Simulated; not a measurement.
# Al₂O₃: a normal mode against strain, part 2 of 2

Aim: map the energy of Al₂O₃ (R3m, No. 160; 5 atoms in the cell) over two coordinates, and find its wells, ridges and stiffness.

DFT PBEsol, scalar-relativistic, plane waves, PAW. Earlier steps stand in the parts before.

## (8) The run at (0.00 Å, 3.5 %)

The input, input.yaml:

```yaml
crystal:
  lattice:
    - [1.4814903802, 0.8553388698, 5.975592781]
    - [-1.4814903802, 0.8553388698, 5.975592781]
    - [0.0, -1.7106777396, 5.975592781]
  atoms:
    - { symbol: Al, position: [0.8070662344, 0.8070662344, 0.8070662344] }
    - { symbol: Al, position: [0.3067220637, 0.3067220637, 0.3067220637] }
    - { symbol: O, position: [0.9717869623, 0.9717869623, 0.9717869623] }
    - { symbol: O, position: [0.4178883852, 0.4178883852, 0.4178883852] }
    - { symbol: O, position: [0.1935353343, 0.1935353343, 0.1935353343] }
basis:
  ecutwfc: 520.0
kpoints:
  mp_grid: { grid: [9, 9, 9] }
hamiltonian:
  xc: pbesol
  pseudopotentials: { kind: paw, paw: { folder: soft_1 } }
scf:
  occupations: { method: gaussian, width: 0.05 }
output:
  forces: true
  stress: true
  eigenvalues: true
```

Run with:

```console
$ dft run input.yaml --threads 1 --pin off --max-ram 2048MiB --backend cpu --events-out ev --progress --plain --runs-dir out
```

What it wrote, shortened:

```text
Warning: <dir> the record states the generating functional pbe (its physics header spells it `PBE`), which answers neither for hamiltonian.xc's functional nor for the pbesol family's — results may be inconsistent (PPs are generated against a specific XC)
[...]
Warning: RAYON_NUM_THREADS=1 ignored (pool sized by the plan → 1); use --threads N
[...]
Pseudopotentials: kind: paw
Pseudopotential: Al, paw, valence charge 3, recommended cutoff 420 eV (normal), <dir>
Pseudopotential: O, paw, valence charge 6, recommended cutoff 420 eV (normal), <dir>
Functional definition: PBEsol
[...]
Crystal: 5 atoms, lattice volume = 45.433 Å³
Basis set: ecut = 520 eV, 1241 PW (Γ), FFT grids on a1−a3, a2−a3, a3, exchange–correlation on 48×48×96 points (8 copies of the dense FFT grid, shifted against one another)
Bands: 17, of which v1, the nominal top of the filled ones, is band 12 counted from 1 (11 counted from 0)
Symmetry: 6 space group operations
Space group: R3m (ITA 160), of the structure as read, at distance tolerance 3.6e-5 Å
[...]
SCF iter   7: F=-2738.825263 eV  HF=-2738.825263 eV  |F-HF|=2.92e-8  |Δ(HF+E_count)|=   2.71e-7  Δρ=1.29e-5  dr2=4.42e-8  ethr=4.17e-10  ⟨swp⟩=3.1  Hψ=5933  notcnv=0
[...]
SCF converged after 7 iterations
Free energy (F): -2738.825263 eV
[...]
E sigma→0 (E₀):  -2738.825263 eV
Fermi energy:    9.606577 eV
[...]
--- Forces (eV/Å), atoms counted from 1 ---
  atom   1  Al     0.00000000     0.00000000    -0.16647063
  atom   2  Al     0.00000000    -0.00000000     0.13634499
  atom   3  O      0.00000000    -0.00000000     0.00233507
  atom   4  O      0.00000000     0.00000000    -0.12513645
  atom   5  O      0.00000000    -0.00000000     0.15293184
[...]
--- Stress (GPa, compression-positive) ---
        8.366288       0.000000       0.000000
        0.000000       8.366288      -0.000000
        0.000000      -0.000000     -10.306317
  P = ⅓ Tr σ = 2.1421 GPa (21.421 kbar)
--- Band table (eV; the first three rows and the last of 85) ---
  k-point 0: bands = ["-12.4452", "-10.5283", "-9.1902", "2.5524", "2.7727", "3.3033", "3.3033", "5.9598", "5.9598", "6.7852", "6.7852", "7.4838", "11.7293", "15.1840", "15.3959", "20.1413"]
[...]
```

Run time: 14 s. Hardware: 1 thread of Arm Neoverse N1, shared host; peak memory 0.36 GiB.

That is 0.091 eV from the zero.

## (9) The run at (−0.18 Å, 3.5 %)

The input, input.yaml:

```yaml
crystal:
  lattice:
    - [1.4814903802, 0.8553388698, 5.975592781]
    - [-1.4814903802, 0.8553388698, 5.975592781]
    - [0.0, -1.7106777396, 5.975592781]
  atoms:
    - { symbol: Al, position: [0.8070662344, 0.7477113097, 0.8664211591] }
    - { symbol: Al, position: [0.3067220637, 0.3593212845, 0.2541228429] }
    - { symbol: O, position: [0.9717869623, 1.0212090644, 0.9223648602] }
    - { symbol: O, position: [0.4178883852, 0.4024231215, 0.4333536489] }
    - { symbol: O, position: [0.1935353343, 0.1709716634, 0.2160990052] }
basis:
  ecutwfc: 520.0
kpoints:
  mp_grid: { grid: [9, 9, 9] }
hamiltonian:
  xc: pbesol
  pseudopotentials: { kind: paw, paw: { folder: soft_1 } }
scf:
  occupations: { method: gaussian, width: 0.05 }
output:
  forces: true
  stress: true
  eigenvalues: true
```

Run with:

```console
$ dft run input.yaml --threads 1 --pin off --max-ram 2048MiB --backend cpu --events-out ev --progress --plain --runs-dir out
```

What it wrote, shortened:

```text
Warning: <dir> the record states the generating functional pbe (its physics header spells it `PBE`), which answers neither for hamiltonian.xc's functional nor for the pbesol family's — results may be inconsistent (PPs are generated against a specific XC)
[...]
Warning: RAYON_NUM_THREADS=1 ignored (pool sized by the plan → 1); use --threads N
[...]
[... 4 set-up lines as earlier in the session ...]
[...]
Crystal: 5 atoms, lattice volume = 45.433 Å³
Basis set: ecut = 520 eV, 1241 PW (Γ), FFT grids on a1−a3, a2−a3, a3, exchange–correlation on 48×48×96 points (8 copies of the dense FFT grid, shifted against one another)
Bands: 17, of which v1, the nominal top of the filled ones, is band 12 counted from 1 (11 counted from 0)
Symmetry: 1 space group operations
Space group: P1 (ITA 1), of the structure as read, at distance tolerance 3.6e-5 Å
[...]
SCF iter   7: F=-2738.653561 eV  HF=-2738.653561 eV  |F-HF|=2.36e-8  |Δ(HF+E_count)|=   2.16e-7  Δρ=1.22e-5  dr2=3.83e-8  ethr=4.17e-10  ⟨swp⟩=5.6  Hψ=28779  notcnv=0
[...]
SCF converged after 7 iterations
Free energy (F): -2738.653561 eV
[...]
E sigma→0 (E₀):  -2738.653561 eV
Fermi energy:    9.591278 eV
[...]
--- Forces (eV/Å), atoms counted from 1 ---
  atom   1  Al    -0.46665231     0.85507325    -0.15495771
  atom   2  Al     0.41751377    -0.68775350     0.16611361
  atom   3  O      0.03297650    -0.29615897     0.01480665
  atom   4  O     -0.09249729    -0.02249170    -0.23866907
  atom   5  O      0.10866737     0.15131386     0.21270718
[...]
--- Stress (GPa, compression-positive) ---
        6.898647       1.138620       1.253919
        1.138619      11.081304      -0.042513
        1.253914      -0.042520      -8.110257
  P = ⅓ Tr σ = 3.2899 GPa (32.899 kbar)
--- Band table (eV; the first three rows and the last of 365) ---
  k-point 0: bands = ["-12.4567", "-10.5176", "-9.1808", "2.5829", "2.7538", "3.2677", "3.3296", "5.9039", "5.9917", "6.8161", "6.8546", "7.5161", "11.6665", "15.1530", "15.3342", "19.9768"]
[...]
```

Wall time 61 s (1 thread of Arm Neoverse N1, shared host); peak memory 0.62 GiB.

On the map this point reads 0.263 eV.

## (10) Point (0.00 Å, −3.5 %)

The input, input.yaml:

```yaml
crystal:
  lattice:
    - [1.534266119, 0.8858089568, 5.5714464094]
    - [-1.534266119, 0.8858089568, 5.5714464094]
    - [0.0, -1.7716179136, 5.5714464094]
  atoms:
    - { symbol: Al, position: [0.8070662344, 0.8070662344, 0.8070662344] }
    - { symbol: Al, position: [0.3067220637, 0.3067220637, 0.3067220637] }
    - { symbol: O, position: [0.9717869623, 0.9717869623, 0.9717869623] }
    - { symbol: O, position: [0.4178883852, 0.4178883852, 0.4178883852] }
    - { symbol: O, position: [0.1935353343, 0.1935353343, 0.1935353343] }
basis:
  ecutwfc: 520.0
kpoints:
  mp_grid: { grid: [9, 9, 9] }
hamiltonian:
  xc: pbesol
  pseudopotentials: { kind: paw, paw: { folder: soft_1 } }
scf:
  occupations: { method: gaussian, width: 0.05 }
output:
  forces: true
  stress: true
  eigenvalues: true
```

Run with:

```console
$ dft run input.yaml --threads 1 --pin off --max-ram 2048MiB --backend cpu --events-out ev --progress --plain --runs-dir out
```

What it wrote, shortened:

```text
[...]
SCF converged after 7 iterations
Free energy (F): -2738.827511 eV
[...]
E sigma→0 (E₀):  -2738.827511 eV
Fermi energy:    9.589965 eV
[...]
--- Forces (eV/Å), atoms counted from 1 ---
  atom   1  Al     0.00000000    -0.00000000     0.21811044
  atom   2  Al     0.00000000     0.00000000    -0.16961620
  atom   3  O     -0.00000000    -0.00000000    -0.03392893
  atom   4  O      0.00000000    -0.00000000     0.32368640
  atom   5  O     -0.00000000     0.00000000    -0.33823357
[...]
--- Stress (GPa, compression-positive) ---
       -6.444028       0.000000       0.000000
        0.000000      -6.444028      -0.000000
        0.000000      -0.000000      11.136439
  P = ⅓ Tr σ = -0.5839 GPa (-5.839 kbar)
--- Band table (eV; the first three rows and the last of 85) ---
  k-point 0: bands = ["-11.9354", "-10.0764", "-9.2633", "2.5259", "3.4215", "4.0839", "4.0839", "5.3991", "5.3991", "6.3785", "6.3785", "7.6512", "11.5287", "14.9801", "15.2588", "19.5601"]
[...]
```

It took 14 s on 1 thread of Arm Neoverse N1, shared host; peak memory 0.36 GiB.

On the map this point reads 0.089 eV.

## (11) Energy over the grid

15 points were computed, 10 more follow by symmetry. Energies in eV, from the relaxed high-symmetry cell:

| strain +e along z and -e/2 along x and y (%) ↓, amplitude of mode 4 (225 cm⁻¹), largest displacement in the unstrained cell (Å) → | −0.18 | −0.09 | 0.00 | 0.09 | 0.18 |
| --- | --- | --- | --- | --- | --- |
| 7.0 | 0.528 | 0.410 | 0.371 | 0.410 | 0.528 |
| 3.5 | 0.263 | 0.134 | 0.091 | 0.134 | 0.263 |
| 0.0 | 0.187 | 0.047 | 0.000 | 0.047 | 0.187 |
| −3.5 | 0.289 | 0.139 | 0.089 | 0.139 | 0.289 |
| −7.0 | 0.568 | 0.409 | 0.356 | 0.409 | 0.568 |

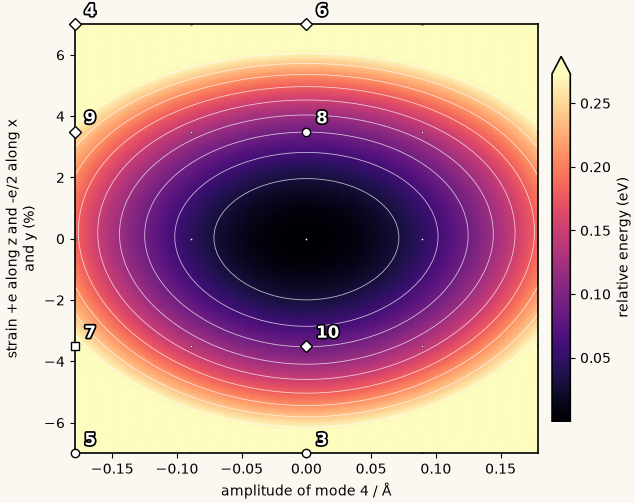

The map; numbers mark the steps of this session that print a point's run. The picture shows a smooth colour map, dots at the grid points, one colour for all values above the top of the scale.

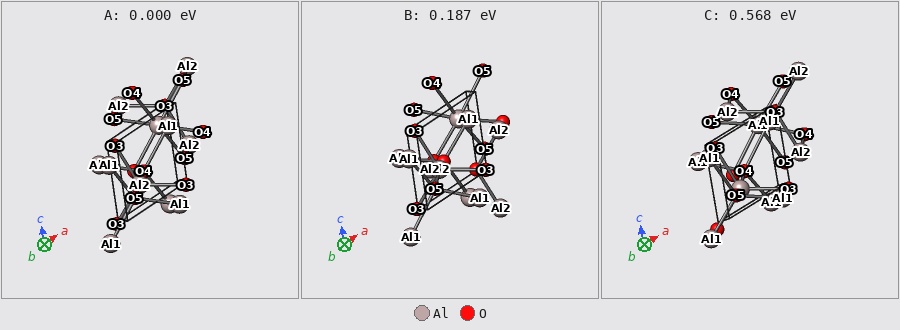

Structures on the grid, at one scale: A at (0.00 Å, 0.0 %); B at (0.18 Å, 0.0 %); C at (−0.18 Å, −7.0 %).

On the same grid, pressure (GPa):

```tsv
strain +e along z and -e/2 along x and y (%) ↓, amplitude of mode 4 (225 cm⁻¹), largest displacement in the unstrained cell (Å) →	−0.18	−0.09	0.00	0.09	0.18
7.0	6.9	6.1	5.8	6.1	6.9
3.5	3.3	2.4	2.1	2.4	3.3
0.0	1.1	0.3	0.0	0.3	1.1
−3.5	0.5	−0.3	−0.6	−0.3	0.5
−7.0	1.5	0.8	0.5	0.8	1.5
```

The band gap on the k-mesh (eV) at each point:

```tsv
strain +e along z and -e/2 along x and y (%) ↓, amplitude of mode 4 (225 cm⁻¹), largest displacement in the unstrained cell (Å) →	−0.18	−0.09	0.00	0.09	0.18
7.0	4.29	4.34	4.37	4.34	4.29
3.5	4.15	4.22	4.25	4.22	4.15
0.0	3.96	4.05	4.07	4.05	3.96
−3.5	3.75	3.84	3.88	3.84	3.75
−7.0	3.53	3.65	3.68	3.65	3.53
```

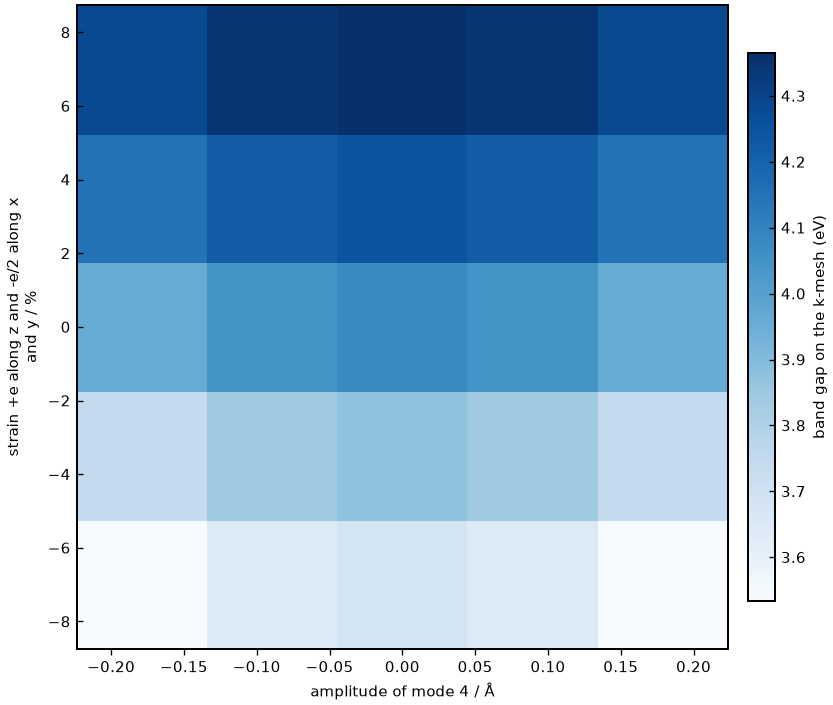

The band gap on the k-mesh over the grid. The picture shows one coloured cell a grid point.

## (12) Outcome

The summary covers parts 1 to 2.

```
                   quantity                                                                           value
               lowest point                                                       (0.00 Å, 0.0 %), 0.000 eV
     highest computed point                                    (−0.18 Å, −7.0 %), 0.568 eV above the lowest
             pressure (GPa)    −0.6 at (0.00 Å, −3.5 %) to 6.9 at (−0.18 Å, 7.0 %); 0.0 at the lowest point
band gap on the k-mesh (eV)  3.53 at (−0.18 Å, −7.0 %) to 4.37 at (0.00 Å, 7.0 %); 4.07 at the lowest point
        time for all points                                                 13 min on 1 thread, shared host
```

What this shows: The lowest computed point is at (0.00 Å, 0.0 %), which is the relaxed high-symmetry cell itself. The grid shows no other well, apart from its symmetry copies. The highest computed point, (−0.18 Å, −7.0 %), lies 0.568 eV above the lowest. Round the minimum the two coordinates are nearly uncoupled. With the other coordinates free, the energies away from the reference would be the same or lower.

These are semilocal Kohn-Sham gaps, which aren't the measured quantity. Such gaps usually fall short of the measured ones.
